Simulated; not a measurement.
## Single-point calculation of TiO₂

- system: TiO₂ (12 atoms in the cell)
- method: DFT LDA+D3(BJ), scalar-relativistic, plane waves, PAW, PAW set soft_1, no spin polarisation

The structure derives from a Materials Project entry. Figures and captions count atoms from 1; the log counts them from 0 in places.

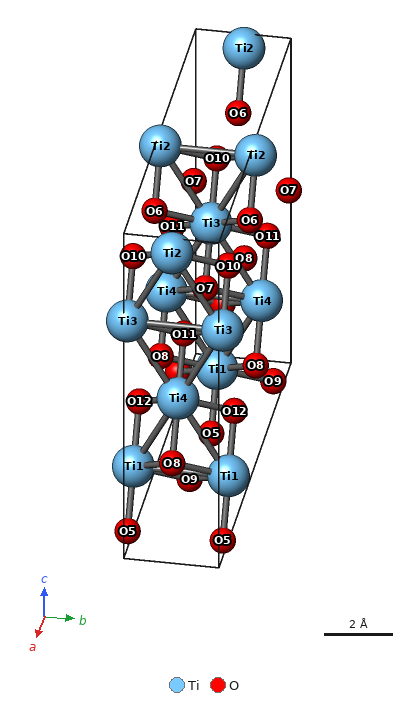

**Figure 1.** The input geometry (ball-and-stick view of the cell 2 times as large as that of the calculation, set on its symmetry axes, seen at an oblique angle; atoms are numbered from 1 in the order of the input). An atom can appear more than once, as a periodic image.

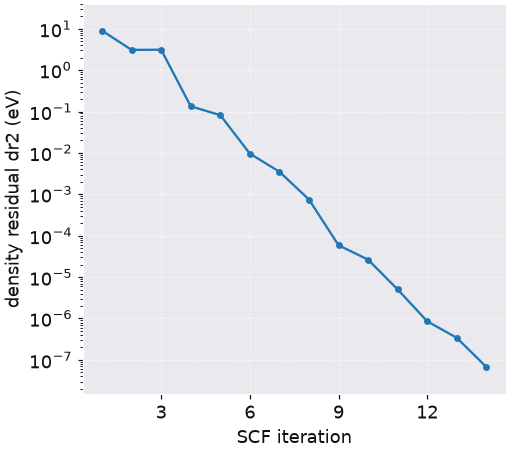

**Figure 2.** Convergence of the self-consistent field: density residual dr2 against the SCF iteration. The residual falls almost steadily, with no more than small rises.

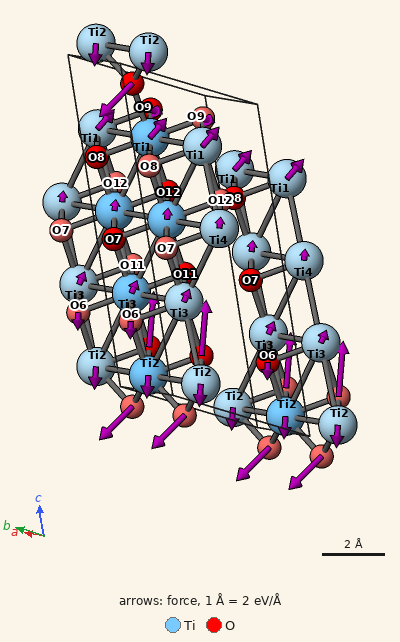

**Figure 3.** Forces on the atoms as pink arrows (ball-and-stick view of the cell of the calculation, seen at an oblique angle; neighbours outside the cell are drawn fainter; atoms are numbered from 1 in the order of the input). The largest act on O10 (3.67 eV/Å); O5 (3.33 eV/Å); Ti1 (1.83 eV/Å); Ti2 (1.54 eV/Å), among others. The geometry is not a stationary point of this energy.

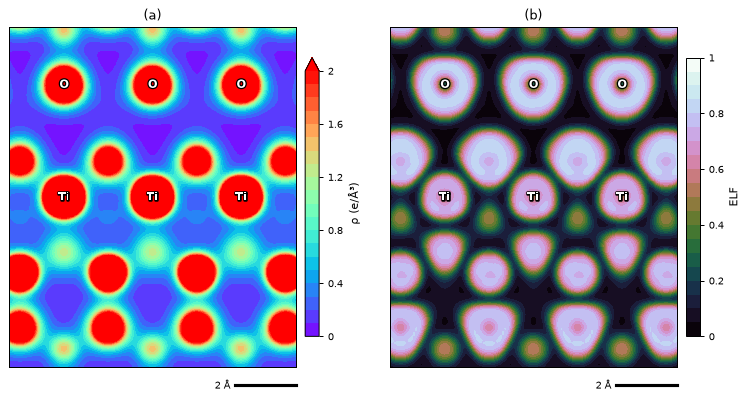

**Figure 4.** (a) valence pseudo-density; (b) electron localisation function on the (100) plane of the conventional cell. Atoms in the plane: Ti and O. Ti–Ti (2.92 Å): ρ at the midpoint is about 0.26 e/Å³; the ELF is about 0.15 at the midpoint. Away from the nuclei the density in this plane falls to 0.05 e/Å³ at its lowest. The strong features right at Ti lie inside the PAW spheres (semicore, d or f shells) and say nothing about bonding. In a PAW calculation such maps are meaningful between the atoms, not at the nuclei.

The input that produced these results follows, with the program's output.

## Input file
```yaml
crystal:
  lattice:
    - [1.4591062742, -2.5272462006, 0.0]
    - [1.4591062742, -0.8424154002, -4.5582813295]
    - [10.4569282986, 2.6676487673, -1.5194271098]
  atoms:
    - { symbol: Ti, position: [-0.667, -0.2668, 0.8004] }
    - { symbol: Ti, position: [0.458, -0.0168, 0.0504] }
    - { symbol: Ti, position: [-0.2503333333, -0.1001333333, 0.3004] }
    - { symbol: Ti, position: [0.0413333333, -0.1834666667, 0.5504] }
    - { symbol: O, position: [0.103984051, -0.1072135411, 0.9496227196] }
    - { symbol: O, position: [0.228984051, 0.1427864589, 0.1996227196] }
    - { symbol: O, position: [0.5206507176, 0.0594531255, 0.4496227196] }
    - { symbol: O, position: [-0.1876826157, -0.0238802078, 0.6996227196] }
    - { symbol: O, position: [-0.1463173843, 0.4902802078, 0.9011772804] }
    - { symbol: O, position: [-0.0213173843, 0.7402802078, 0.1511772804] }
    - { symbol: O, position: [0.2703492824, 0.6569468745, 0.4011772804] }
    - { symbol: O, position: [-0.437984051, 0.5736135411, 0.6511772804] }
basis:
  ecutwfc: 520.0
kpoints:
  mp_grid: { grid: [10, 6, 3] }
hamiltonian:
  xc: lda
  pseudopotentials: { kind: paw, paw: { folder: soft_1 } }
  dispersion: d3bj
scf:
  occupations: { method: gaussian, width: 0.05 }
output:
  forces: true
  stress: true
  eigenvalues: true
  write_density: true
  write_potential: true
  elf: true
  volumetric_format: npy
```

Launch command:
```bash
dft run input.yaml --threads 2 --pin off --max-ram 4096MiB --backend cpu --events-out ev --progress --plain --runs-dir out
```

## Output
```
Warning: [file] the record states the generating functional pbe (its physics header spells it `PBE`), which answers neither for hamiltonian.xc's functional nor for the lda family's — results may be inconsistent (PPs are generated against a specific XC)
Warning: [file] the record states the generating functional pbe (its physics header spells it `PBE`), which answers neither for hamiltonian.xc's functional nor for the lda family's — results may be inconsistent (PPs are generated against a specific XC)
Warning: crystal.symmetry: narrowed to the stabiliser of the k-point mesh — unitary ops 2 → 1; excluded 1 operation that carries a point of the 10×6×3 mesh (shift [0, 0, 0]) off the mesh (the run samples exactly the mesh kpoints.mp_grid names, as under crystal.symmetry.detect: false, and its converged state has the mesh's symmetry, not the crystal's; ε∞, the Born charges and the force constants of a linear response (`dielectric:` by the response, `phonons.method: dfpt`) are averaged over those of the crystal's operations that the state keeps within a tolerance, where `mesh_tensors`, `unaveraged_element` or `gamma_mean_max_change_ev_ang2` stands beside them; a row that `dielectric.field_direction` solves alone is averaged likewise, with nothing beside; a Γ-centred mesh of equal divisions is mapped onto itself by every operation and keeps the whole group, as does a half-shifted one under kpoints.further_shifts: images)
Warning: the engine holds no damping parameters fitted to this dispersion correction and functional, so the run takes those fitted to pbe (hamiltonian.dispersion, under Limitations)
Engine: dft, aarch64-unknown-linux-gnu
Pseudopotentials: kind: paw
Pseudopotential: Ti, paw, valence charge 12, recommended cutoff 420 eV (normal), [file]
Pseudopotential: O, paw, valence charge 6, recommended cutoff 420 eV (normal), [file]
Functional definition: SPW92
  exchange = slater_x
  correlation = pw_c
Crystal: 12 atoms, lattice volume = 134.470 Å³
Basis set: ecut = 520 eV, 3593 PW (Γ)
Bands: 60, of which v1, the nominal top of the filled ones, is band 48 counted from 1 (47 counted from 0)
Symmetry: 1 space group operations
k-points: 92 of 180 (time reversal used)
Non-local potential: Ti, projectors of the file, l = 0: 3, l = 1: 2, l = 2: 3, l = 3: 1
Non-local potential: O, projectors of the file, l = 0: 2, l = 1: 2, l = 2: 1
PAW form: soft (Blöchl's): semilocal exchange-correlation on the pseudo side does not see the compensation charge
PAW frozen core: Ti, regenerated for the run's functional, and the local potential with it (the file was generated under x = pbe(κ = 0.804, μ = 0.2195149727645171), c = pbe(β = 0.06672455060314922))
PAW frozen core: O, regenerated for the run's functional, and the local potential with it (the file was generated under x = pbe(κ = 0.804, μ = 0.2195149727645171), c = pbe(β = 0.06672455060314922))
PAW one-centre angular grid: Ti, 590 points (default); XC on 64 Gauss nodes
PAW one-centre angular grid: O, 110 points (default); XC on 64 Gauss nodes
Initial density: superposition of atomic densities (chi_scale 0.1, normalization cell, long waves kept (reshape's long-wave potential 0.03 eV rms))
Initial wavefunctions: pseudopotential atomic-orbital guess
Functional: x = slater, c = lda
SCF iter   1: F=—  HF=-14262.101209 eV  |F-HF|=—  |Δ(HF+E_count)|=         —  Δρ=6.05e-2  dr2=9.00e0  ethr=3.10e-3  ⟨swp⟩=6.0  Hψ=19674  notcnv=0
preconditioner: auto → Resta (q_TF=auto, 2.579 Å⁻¹)  ε∞=8.6  [insulator: Δε(μ)=1.263 eV  Ē_g=9.306 eV  σ=0.050 eV  W_gap=1.00  n_scr=38 (ndim 8)  ℏωp=25.6 eV  f_vac=0.011  D(μ)=0.00/eV (n_scr^D=0)  ε∞_Penn≈8.6]
SCF iter   2: F=—  HF=-14260.563747 eV  |F-HF|=—  |Δ(HF+E_count)|=    1.54e0  Δρ=3.83e-2  dr2=3.09e0  ethr=3.10e-3  ⟨swp⟩=2.2  Hψ=9253  notcnv=0  defer=524
SCF iter   3: F=—  HF=-14260.096046 eV  |F-HF|=—  |Δ(HF+E_count)|=   4.68e-1  Δρ=4.42e-2  dr2=3.12e0  ethr=3.10e-3  ⟨swp⟩=3.7  Hψ=9028  notcnv=0  defer=524
SCF iter   4: F=—  HF=-14259.575709 eV  |F-HF|=—  |Δ(HF+E_count)|=   5.20e-1  Δρ=8.81e-3  dr2=1.34e-1  ethr=3.10e-3  ⟨swp⟩=2.1  Hψ=7210  notcnv=0  defer=593
SCF iter   5: F=—  HF=-14259.568337 eV  |F-HF|=—  |Δ(HF+E_count)|=   7.37e-3  Δρ=7.45e-3  dr2=8.19e-2  ethr=1.40e-4  ⟨swp⟩=3.0  Hψ=8304  notcnv=0  defer=593
SCF iter   6: F=—  HF=-14259.559905 eV  |F-HF|=—  |Δ(HF+E_count)|=   8.43e-3  Δρ=2.52e-3  dr2=9.62e-3  ethr=8.53e-5  ⟨swp⟩=2.7  Hψ=7805  notcnv=0  defer=593
SCF iter   7: F=—  HF=-14259.560944 eV  |F-HF|=—  |Δ(HF+E_count)|=   1.04e-3  Δρ=1.55e-3  dr2=3.52e-3  ethr=1.00e-5  ⟨swp⟩=2.0  Hψ=8655  notcnv=0  defer=592
SCF iter   8: F=—  HF=-14259.561053 eV  |F-HF|=—  |Δ(HF+E_count)|=   1.10e-4  Δρ=7.79e-4  dr2=7.49e-4  ethr=3.67e-6  ⟨swp⟩=2.1  Hψ=8009  notcnv=0  defer=590
SCF iter   9: F=—  HF=-14259.561007 eV  |F-HF|=—  |Δ(HF+E_count)|=   4.62e-5  Δρ=2.01e-4  dr2=5.88e-5  ethr=7.80e-7  ⟨swp⟩=2.0  Hψ=7318  notcnv=0  defer=590
SCF iter  10: F=—  HF=-14259.560972 eV  |F-HF|=—  |Δ(HF+E_count)|=   3.55e-5  Δρ=1.39e-4  dr2=2.64e-5  ethr=6.13e-8  ⟨swp⟩=2.0  Hψ=7744  notcnv=0  defer=590
SCF iter  11: F=—  HF=-14259.560971 eV  |F-HF|=—  |Δ(HF+E_count)|=   9.36e-7  Δρ=6.05e-5  dr2=5.03e-6  ethr=2.75e-8  ⟨swp⟩=2.0  Hψ=7746  notcnv=0  defer=590
SCF iter  12: F=—  HF=-14259.560970 eV  |F-HF|=—  |Δ(HF+E_count)|=   3.14e-7  Δρ=2.12e-5  dr2=8.54e-7  ethr=5.24e-9  ⟨swp⟩=2.0  Hψ=7157  notcnv=0  defer=590
SCF iter  13: F=—  HF=-14259.560970 eV  |F-HF|=—  |Δ(HF+E_count)|=   2.04e-8  Δρ=1.41e-5  dr2=3.41e-7  ethr=8.90e-10  ⟨swp⟩=2.0  Hψ=7224  notcnv=0  defer=590
SCF iter  14: F=-14259.560970 eV  HF=-14259.560970 eV  |F-HF|=3.98e-8  |Δ(HF+E_count)|=   1.94e-8  Δρ=6.57e-6  dr2=6.74e-8  ethr=1.04e-10  ⟨swp⟩=15.1  Hψ=40721  notcnv=0
SCF 1 converged in 14 iterations: F = -14259.560970 eV  dr2 = 6.74e-8
  greatest PAW one-centre occupation: 0.998 electrons in one spin orbital (limit 2), on the Ti atom at site 2 (counted from 0), in its partial waves of l = 0
SCF converged after 14 iterations
Free energy (F): -14259.560970 eV
Harris-Foulkes:  -14259.560970 eV  (|F-HF|=3.98e-8)
Internal energy: -14259.560970 eV  (E = F + TS)
E sigma→0 (E₀):  -14259.560970 eV
Fermi energy:    8.471941 eV
--- Per-component energies (eV) ---
  E_band       = -922.117647
  E_kinetic    = 2461.565018
  E_local      = -7906.594551  (includes V_loc(G=0)·N_el)
  E_nonlocal   = 684.603904
  E_hartree    = 3093.887397
  E_xc         = -1026.855596
  E_vxc        = -1308.413161  (∫ρ·V_xc dr)
  E_paw        = -5180.846224  (= ΣΔE_a)
  E_vpaw       = -1041.053013  (= ΣTr[D̂ρ^β])
  E_aug_tail   = 0.001675  (compensation charges beyond the density's cutoff)
  E_ewald      = -6384.697538
  E_disp       = -2.704230  (pairwise vdW)
  E_core_change = 2.079174  (= ΣΔE_core)
  E_smearing   = -0.000000  (= −TS)
  E_closure    = 0.000000  (closes the sum)
  Σ components = -14259.560970   (vs F -14259.560970, Δ=0.00e0)
--- Forces (eV/Å), atoms counted from 1 ---
  atom   1  Ti     1.20797080     0.69742648     1.18561024
  atom   2  Ti    -1.33079079    -0.76833217     0.09737736
  atom   3  Ti     0.77402281     0.44687823     0.34285877
  atom   4  Ti     0.68668226     0.39645702    -0.00243053
  atom   5  O     -2.05675661    -1.18746996    -2.32796792
  atom   6  O     -1.03757150    -0.59903766     0.13494457
  atom   7  O     -0.22918684    -0.13231912    -0.05423003
  atom   8  O     -0.24879252    -0.14364047    -0.07295550
  atom   9  O     -0.18945273    -0.10938308     1.01715134
  atom  10  O      3.17697790     1.83422892    -0.16077451
  atom  11  O     -0.40774304    -0.23541103    -0.06479615
  atom  12  O     -0.34536322    -0.19939928    -0.09483056
  max |Σ_I F_I| component: 4.29e-5 eV/Å
--- Stress (GPa, compression-positive) ---
        1.683831       4.509204      -0.625265
        4.509204      -3.522970      -0.360999
       -0.625265      -0.360999      -3.105720
  P = ⅓ Tr σ = -1.6483 GPa (-16.483 kbar)
--- Band table (eV; the first three rows and the last of 92) ---
  k-point 0: bands = ["-49.1064", "-48.7305", "-48.4528", "-48.0820", "-25.8441", "-25.7081", "-25.5176", "-25.4699", "-25.3015", "-25.1741", "-25.1532", "-25.0283", "-24.8658", "-24.7020", "-24.6622", "-24.4889", "-10.9228", "-10.0971", "-9.8669", "-9.3225", "-8.9701", "-8.6417", "-8.4570", "-7.7987", "1.6016", "2.1688", "2.4578", "2.6346", "2.9539", "3.0229", "3.3204", "3.5699", "3.8111", "3.9885", "4.1056", "4.1105", "4.4246", "4.5405", "4.8064", "5.4661", "5.6907", "6.0856", "6.2576", "6.5684", "6.7985", "7.1214", "7.2354", "7.8222", "9.6501", "9.8813", "9.8987", "10.1254", "10.3571", "10.4225", "10.6662", "10.9207", "10.9839", "11.2719", "11.3992", "11.6878"]
  k-point 1: bands = ["-49.1064", "-48.7305", "-48.4528", "-48.0820", "-25.8415", "-25.7076", "-25.5176", "-25.4806", "-25.3010", "-25.1741", "-25.1428", "-25.0284", "-24.8658", "-24.7055", "-24.6621", "-24.4889", "-10.8813", "-10.2653", "-9.7651", "-9.2452", "-8.9818", "-8.6524", "-8.4877", "-7.7994", "1.6979", "2.1297", "2.3610", "2.8395", "2.9594", "2.9656", "3.2759", "3.5045", "3.5303", "3.9729", "4.0042", "4.1190", "4.4342", "4.7017", "5.2217", "5.5915", "5.6499", "6.0424", "6.1265", "6.6061", "6.7896", "7.0194", "7.1845", "7.7671", "9.7473", "9.8429", "9.8779", "10.0961", "10.3704", "10.5211", "10.6520", "10.8895", "10.9992", "11.2301", "11.4155", "11.6739"]
  k-point 2: bands = ["-49.1064", "-48.7305", "-48.4528", "-48.0820", "-25.8439", "-25.7087", "-25.5177", "-25.4700", "-25.3021", "-25.1741", "-25.1528", "-25.0288", "-24.8658", "-24.7020", "-24.6627", "-24.4889", "-10.8813", "-10.1054", "-9.8386", "-9.3341", "-8.9943", "-8.6735", "-8.4442", "-7.8440", "1.5985", "2.2691", "2.4385", "2.7848", "2.9417", "3.0227", "3.2287", "3.5626", "3.8551", "4.0045", "4.1015", "4.1859", "4.4328", "4.7993", "4.9533", "5.3256", "5.6788", "6.0198", "6.1073", "6.6139", "6.8066", "6.9244", "7.1580", "7.6945", "9.6607", "9.8457", "9.9094", "10.0964", "10.3385", "10.4170", "10.6600", "10.9203", "11.0006", "11.2613", "11.4540", "11.6899"]
  k-point 91: bands = ["-49.0518", "-48.6765", "-48.4005", "-48.0316", "-26.0996", "-25.8441", "-25.6330", "-25.5372", "-25.5288", "-25.2589", "-25.2073", "-25.1957", "-24.9382", "-24.9205", "-24.6960", "-24.5651", "-9.9395", "-9.7474", "-9.3819", "-9.1468", "-8.9064", "-8.7725", "-8.5838", "-7.8656", "1.9503", "2.1170", "2.6623", "2.7862", "2.8935", "3.1113", "3.5943", "3.6583", "3.8366", "4.0363", "4.2925", "4.4220", "4.6443", "4.7600", "5.0774", "5.1867", "5.2303", "5.4264", "5.7929", "5.9344", "6.1679", "6.4817", "6.8092", "7.4012", "9.4022", "9.7148", "10.0840", "10.1808", "10.2571", "10.6808", "10.7886", "10.8274", "11.0380", "11.1222", "11.3811", "11.4611"]
```

## Results in brief

- outcome: converged
- space group (tolerance 0.01 Å): Cm (8)
- electrons treated: 96
- free energy: −14259.5610 eV
- Fermi energy: 8.472 eV
- gap on the k-point mesh: 1.28 eV
- pressure: −1.65 GPa
- largest force (length of the vector): 3.672 eV/Å
- hardware: 2 threads of Arm Neoverse N1, 98 GiB of memory available, shared host
- wall time: 2.5 min (CPU time 5 min)
- peak memory: 0.88 GiB

Notes on the run: the PAW datasets were made with another functional; the k-point mesh lowers the symmetry that the run can use; the dispersion correction has no parameters fitted for this combination and takes those fitted for PBE.
